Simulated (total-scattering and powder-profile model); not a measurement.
# The size of a RbAlN₄H₈ particle from small-angle scattering

A sphere 2.4 nm across, with 689 atoms, was cut from crystalline RbAlN₄H₈, and its scattering of X-rays was summed over all pairs of atoms. It lies in vacuum.

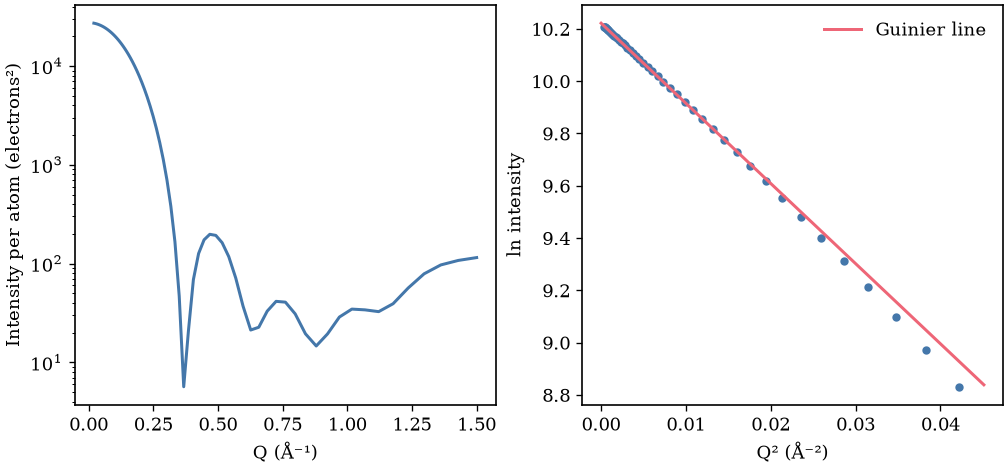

At small Q the intensity follows exp(−Q²R_g²/3). The slope of ln I against Q² is −30.7 Å², so R_g = √(3 × 30.7) = 9.6 Å; the atoms' positions give 9.4 Å. For a smooth sphere R_g = √(3/5) R, 9.3 Å for the radius of 12 Å. The first minimum, at 0.37 Å⁻¹, tells the size too: a sphere has it where QR = 4.49, so R = 12.2 Å.

Unless a measurement is named, the values are calculated.
